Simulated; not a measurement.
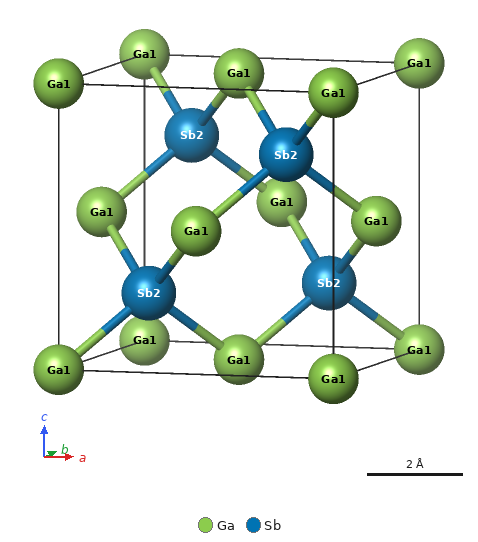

*The structure (ball-and-stick view of the cell 4 times as large as that of the calculation, set on its symmetry axes, seen slightly off an axis; atoms are numbered from 1 in the order of the input). An atom can appear more than once, as a periodic image.*

Near neighbours in the periodic cell (some may lie outside the picture): Ga has 4 Sb at 2.65 Å; Sb has 4 Ga at 2.65 Å.

Single-point calculation, with input and output: GaSb

The run: single-point calculation of GaSb (F-43m, 2 atoms in the cell). Method and program: DFT, PBE, plane waves, PAW, no spin polarisation.

The structure derives from an entry of the Crystallography Open Database. Figures and captions count atoms from 1; the log counts them from 0 in places.

## Input
```yaml
crystal:
  lattice:
    - [0.0, 3.0590005565, 3.0590005565]
    - [3.0590005565, 0.0, 3.0590005565]
    - [3.0590005565, 3.0590005565, 0.0]
  atoms:
    - { symbol: Ga, position: [0.0, 0.0, 0.0] }
    - { symbol: Sb, position: [0.75, 0.75, 0.75] }
basis:
  ecutwfc: 420
  ecutrho_ratio: 4
kpoints:
  mp_grid: { grid: [6, 6, 6] }
hamiltonian:
  xc: pbe
scf:
  occupations: { method: gaussian, width: 0.05 }
  eigensolver: { kind: davidson }
output:
  forces: true
  stress: true
  write_density: true
  write_potential: true
  elf: true
  volumetric_format: npy
accuracy: medium
```

Run on 4 threads of Arm Neoverse V1, 24 GiB of memory available, shared host.

Run as:
```bash
dft run input.yaml --threads 4 --pin off --max-ram 8192MiB --backend cpu --events-out ev --progress --plain --runs-dir out
```

## The program's output
```
Engine: dft, aarch64-unknown-linux-gnu
Pseudopotentials: kind: paw
Pseudopotential: Ga, paw, valence charge 13, recommended cutoff 420 eV (normal), Ga.paw
Pseudopotential: Sb, paw, valence charge 15, recommended cutoff 420 eV (normal), Sb.paw
Functional definition: PBE
  parameter kappa = 0.804
  parameter beta = 0.06672455060314922
  exchange = pbe_x(kappa = kappa, mu = beta*pi^2/3)
  correlation = pbe_c(beta = beta)
Crystal: 2 atoms, lattice volume = 57.249 Å³
Basis set: ecut = 420 eV, 1139 PW (Γ), exchange–correlation on 60×60×60 points (8 copies of the dense FFT grid, shifted against one another)
Bands: 18, of which v1, the nominal top of the filled ones, is band 14 counted from 1 (13 counted from 0)
Symmetry: 24 space group operations
Space group: F-43m (ITA 216), of the structure as read, at distance tolerance 3.9e-5 Å
k-points: 16 of 216 (time reversal used)
Non-local potential: Ga, projectors of the file, l = 0: 2, l = 1: 2, l = 2: 3, l = 3: 1
Non-local potential: Sb, projectors of the file, l = 0: 2, l = 1: 2, l = 2: 2, l = 3: 2
PAW form: soft (Blöchl's): semilocal exchange-correlation on the pseudo side does not see the compensation charge
PAW one-centre angular grid: Ga, 590 points (default); XC on 64 Gauss nodes
PAW one-centre angular grid: Sb, 590 points (default); XC on 64 Gauss nodes
Initial density: superposition of atomic densities (neutral atoms: chi_scale 0, normalization atom), corrected by the library's trained network
Initial wavefunctions: pseudopotential atomic-orbital guess
Functional: x = pbe(κ = 0.804, μ = 0.2195149727645171), c = pbe(β = 0.06672455060314922)
SCF iter   1: F=—  HF=-10267.788952 eV  |F-HF|=—  |Δ(HF+E_count)|=         —  Δρ=9.82e-4  dr2=1.03e-3  ethr=1.77e-3  ⟨swp⟩=6.4  Hψ=1111  notcnv=0
preconditioner: auto → none  [insulator: Δε(μ)=0.371 eV  Ē_g=14.579 eV  σ=0.050 eV  W_gap=0.53  n_scr=14 (ndim 8)  ℏωp=20.8 eV  f_vac=0.091  D(μ)=0.31/eV (n_scr^D=0)  ε∞_Penn≈3.0]
iter 2 solved again at ethr=3.19e-7 eV; its pass at ethr=3.67e-6 eV (dr2=8.94e-5 eV) is discarded
SCF iter   2: F=—  HF=-10267.789619 eV  |F-HF|=—  |Δ(HF+E_count)|=   6.68e-4  Δρ=3.57e-4  dr2=9.00e-5  ethr=3.19e-7  ⟨swp⟩=2.8  Hψ=1378  notcnv=0
SCF iter   3: F=—  HF=-10267.789683 eV  |F-HF|=—  |Δ(HF+E_count)|=   6.36e-5  Δρ=2.02e-4  dr2=2.11e-5  ethr=3.19e-7  ⟨swp⟩=3.0  Hψ=658  notcnv=0
SCF iter   4: F=—  HF=-10267.789708 eV  |F-HF|=—  |Δ(HF+E_count)|=   2.52e-5  Δρ=6.12e-5  dr2=1.49e-6  ethr=7.52e-8  ⟨swp⟩=4.0  Hψ=715  notcnv=0
SCF iter   5: F=—  HF=-10267.789710 eV  |F-HF|=—  |Δ(HF+E_count)|=   1.69e-6  Δρ=1.85e-5  dr2=1.28e-7  ethr=5.31e-9  ⟨swp⟩=4.0  Hψ=740  notcnv=0
SCF iter   6: F=-10267.789710 eV  HF=-10267.789710 eV  |F-HF|=4.55e-9  |Δ(HF+E_count)|=   4.49e-7  Δρ=3.78e-6  dr2=4.27e-9  ethr=4.58e-10  ⟨swp⟩=3.6  Hψ=641  notcnv=0
SCF 1 converged in 6 iterations: F = -10267.789710 eV  dr2 = 4.27e-9
  Residual-converged pass: ⟨swp⟩=6.6  Hψ=1346  notcnv=0  max |occ|·‖R‖ = 9.8e-9 eV (tolerance 1.0e-8 eV)  dr2=4.24e-9  dr2_onsite=1.78e-9  max |Δocc| = 6.0e-11
  greatest PAW one-centre occupation: 0.995 electrons in one spin orbital (limit 2), on the Sb atom at site 1 (counted from 0), in its partial waves of l = 2
```

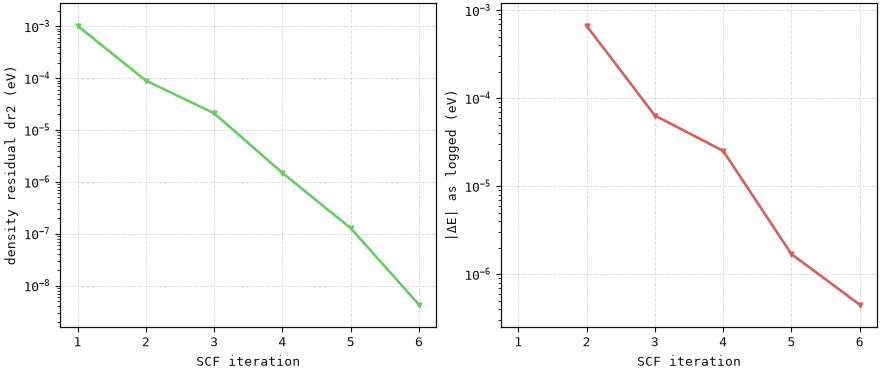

*Convergence of the self-consistent field: density residual dr2 and size of the energy change against the SCF iteration.*

The residual falls at every step.

```
SCF converged after 6 iterations
Free energy (F): -10267.789710 eV
Harris-Foulkes:  -10267.789710 eV  (|F-HF|=4.55e-9)
Internal energy: -10267.789330 eV  (E = F + TS)
E sigma→0 (E₀):  -10267.789520 eV
Entropy (-TS):   -0.000380 eV (-0.190 meV/atom)
Fermi energy:    7.749398 eV
--- Per-component energies (eV) ---
  E_band       = -260.710188
  E_kinetic    = 323.236067
  E_local      = -3914.069817  (includes V_loc(G=0)·N_el)
  E_nonlocal   = 787.274163
  E_hartree    = 1802.009085
  E_xc         = -207.409899
  E_vxc        = -154.093416  (∫ρ·V_xc dr)
  E_paw        = -6564.910148  (= ΣΔE_a)
  E_vpaw       = -907.077637  (= ΣTr[D̂ρ^β])
  E_aug_tail   = -0.000096  (compensation charges beyond the density's cutoff)
  E_ewald      = -2493.918684
  E_smearing   = -0.000380  (= −TS)
  E_closure    = -0.000000  (closes the sum)
  Σ components = -10267.789710   (vs F -10267.789710, Δ=0.00e0)
--- Forces (eV/Å), atoms counted from 1 ---
  atom   1  Ga    -0.00000000     0.00000000     0.00000000
  atom   2  Sb     0.00000000    -0.00000000     0.00000000
  max |Σ_I F_I| component: 5.55e-17 eV/Å
--- Stress (GPa, compression-positive) ---
        2.366201      -0.000000      -0.000000
        0.000000       2.366201       0.000000
       -0.000000       0.000000       2.366201
  P = ⅓ Tr σ = 2.3662 GPa (23.662 kbar)
--- Band table (eV; the first three rows and the last of 16) ---
  k-point 0: bands = ["-21.0357", "-21.0357", "-21.0357", "-21.0165", "-21.0165", "-7.2909", "-7.2909", "-7.2909", "-7.2417", "-7.2417", "-3.7617", "7.7158", "7.7158", "7.7158", "7.7482", "10.4991", "10.4991", "10.4991"]
  k-point 1: bands = ["-21.0356", "-21.0350", "-21.0350", "-21.0163", "-21.0163", "-7.2982", "-7.2877", "-7.2877", "-7.2421", "-7.2421", "-3.4796", "5.0134", "7.3141", "7.3141", "8.7287", "11.0415", "11.0415", "11.6744"]
  k-point 2: bands = ["-21.0353", "-21.0337", "-21.0337", "-21.0158", "-21.0158", "-7.3124", "-7.2820", "-7.2820", "-7.2422", "-7.2422", "-2.7278", "2.5454", "6.7716", "6.7716", "8.3115", "11.4925", "11.4925", "14.1663"]
  k-point 15: bands = ["-21.0366", "-21.0319", "-21.0298", "-21.0173", "-21.0141", "-7.3326", "-7.2703", "-7.2671", "-7.2496", "-7.2411", "-1.2785", "1.0119", "4.5382", "4.7122", "10.2837", "10.5556", "13.8058", "13.8507"]
```

## File rho_z.tsv
```
# z_ang	rho[e/angstrom^3]
# format = dft-planar-average/11
# lattice	0.000000000	3.059000557	3.059000557
# lattice	3.059000557	0.000000000	3.059000557
# lattice	3.059000557	3.059000557	0.000000000
# sites	2
# site	31	0.000000000	0.000000000	0.000000000
# site	51	4.588500835	4.588500835	4.588500835
0.000000	1.211506e0
0.144203	1.050450e0
0.288405	7.373626e-1
0.432608	4.508983e-1
0.576811	2.719259e-1
0.721013	1.799111e-1
0.865216	1.330816e-1
1.009419	1.066006e-1
1.153621	9.112424e-2
1.297824	8.292198e-2
1.442027	7.997575e-2
1.586229	8.145336e-2
1.730432	8.696134e-2
1.874635	9.699350e-2
2.018837	1.124432e-1
2.163040	1.351693e-1
2.307243	1.700731e-1
2.451445	2.271039e-1
2.595648	3.217172e-1
2.739851	4.663450e-1
2.884053	6.534209e-1
3.028256	8.429582e-1
3.172459	9.726273e-1
3.316661	9.948792e-1
3.460864	9.122381e-1
3.605067	7.815443e-1
3.749269	6.894162e-1
3.893472	7.172302e-1
4.037675	8.924859e-1
4.181877	1.121901e0
```

## File v_z.tsv
```
# z_ang	v_es[eV]	v_tot[eV]
# format = dft-planar-average/11
# xc	pbe
# density_cutoff_ev	1680
# datasets	Ga=:simpson_from_first_knot:soft	Sb=:simpson_from_first_knot:soft
# lattice	0.000000000	3.059000557	3.059000557
# lattice	3.059000557	0.000000000	3.059000557
# lattice	3.059000557	3.059000557	0.000000000
# sites	2
# site	31	0.000000000	0.000000000	0.000000000
# site	51	4.588500835	4.588500835	4.588500835
0.000000	2.386852e0	-8.110775e0
0.144203	3.331415e0	-6.749682e0
0.288405	4.223366e0	-5.371542e0
0.432608	5.047762e0	-3.999295e0
0.576811	5.870926e0	-2.576356e0
0.721013	6.747511e0	-1.087109e0
0.865216	7.677169e0	3.975488e-1
1.009419	8.584706e0	1.744442e0
1.153621	9.327621e0	2.785703e0
1.297824	9.802481e0	3.433147e0
1.442027	1.003379e1	3.748491e0
1.586229	1.006203e1	3.776185e0
1.730432	9.882687e0	3.494872e0
1.874635	9.460974e0	2.874051e0
2.018837	8.753033e0	1.876824e0
2.163040	7.798598e0	5.415348e-1
2.307243	6.723425e0	-1.006048e0
2.451445	5.666832e0	-2.620545e0
2.595648	4.716800e0	-4.181195e0
2.739851	3.903009e0	-5.599949e0
2.884053	3.211380e0	-6.839209e0
3.028256	2.606295e0	-7.909272e0
3.172459	2.008617e0	-8.883124e0
3.316661	1.363286e0	-9.808586e0
3.460864	7.569937e-1	-1.059640e1
3.605067	3.322684e-1	-1.111328e1
3.749269	1.804983e-1	-1.126274e1
3.893472	3.312615e-1	-1.100165e1
4.037675	7.813638e-1	-1.034390e1
4.181877	1.494935e0	-9.349004e0
```

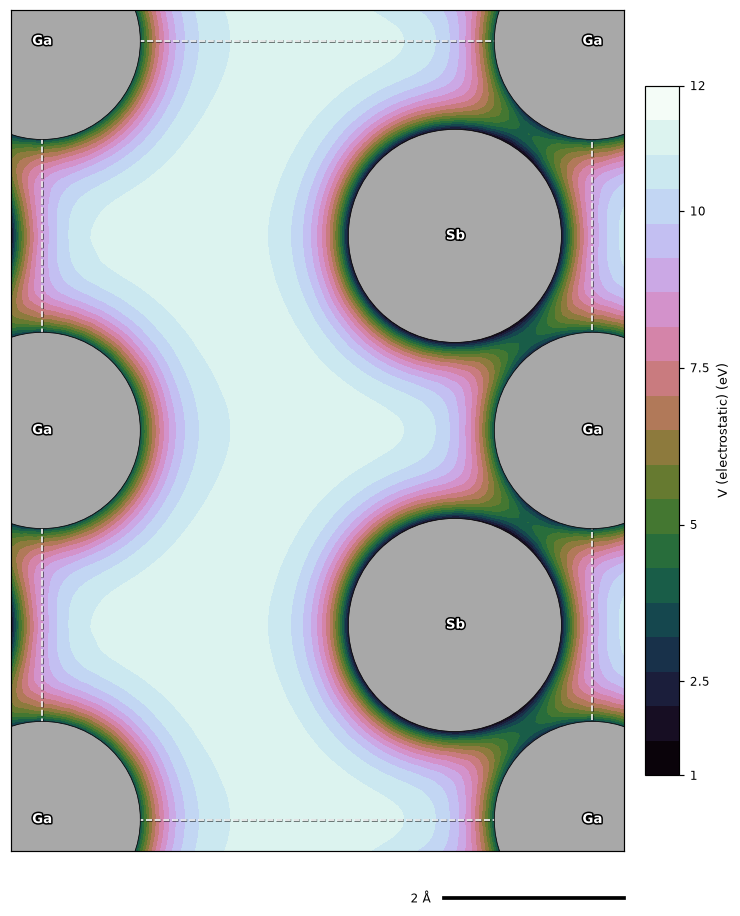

*Electrostatic potential energy of an electron on the (110) plane of the conventional cell. Grey discs, where drawn, cover atomic cores.*

Atoms in the plane: Ga and Sb. Outside the cores the potential energy rises away from the atoms and is highest about 2.6 Å from the nearest atoms; outside the discs it spans about 10 eV, and its zero is arbitrary. In a PAW calculation such maps are meaningful between the atoms, not at the nuclei.

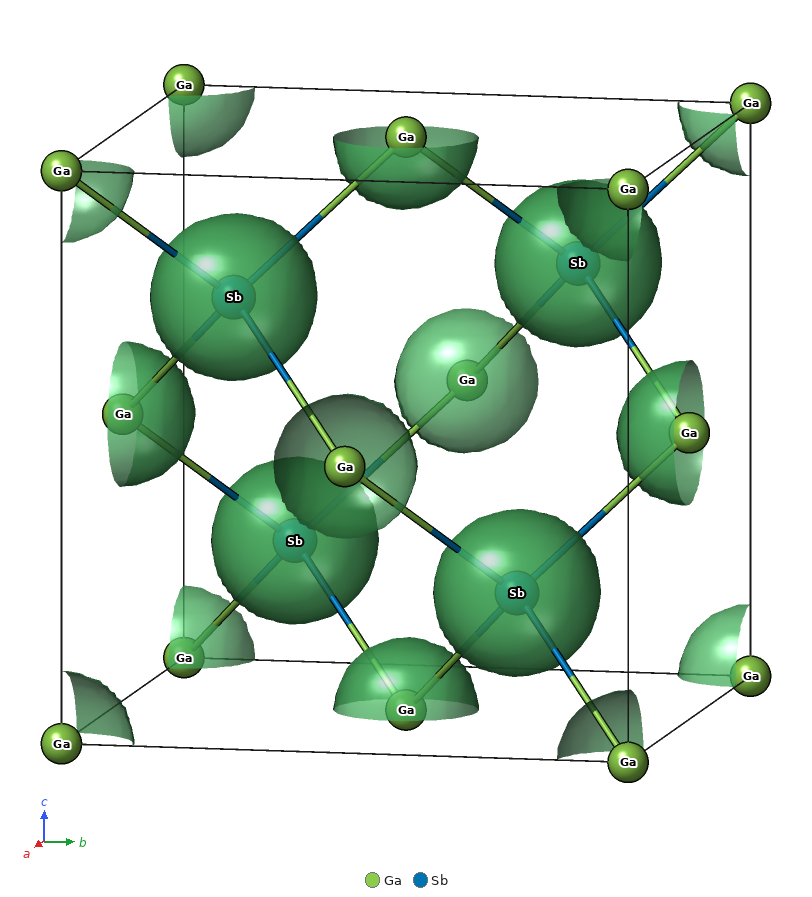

*Isosurface of the valence electron density at 0.8 e/Å³ (green), seen slightly off an axis. Sticks mark near contacts. The outline is the cell set on symmetry axes.*

At this value the density breaks into separate islands; it holds about 70 % of the electrons treated as valence (semicore included). It is pinched off along the Ga–Sb (2.65 Å) contacts. On the grid the lowest density along these lines, outside the cores, is 0.4 e/Å³ (Ga–Sb, 2.65 Å).

## Key numbers

```tsv
quantity	value
outcome	converged
space group (tolerance 0.01 Å)	F-43m (216)
electrons treated	28
free energy	−10267.7897 eV
Fermi energy	7.749 eV
pressure	2.37 GPa
largest force (length of the vector)	under 0.001 eV/Å
wall time	0.89 s (CPU time 2.9 s)
peak memory	0.34 GiB
```

Settings chosen away from the usual ones: accuracy = "medium", scf.eigensolver.kind = "davidson".
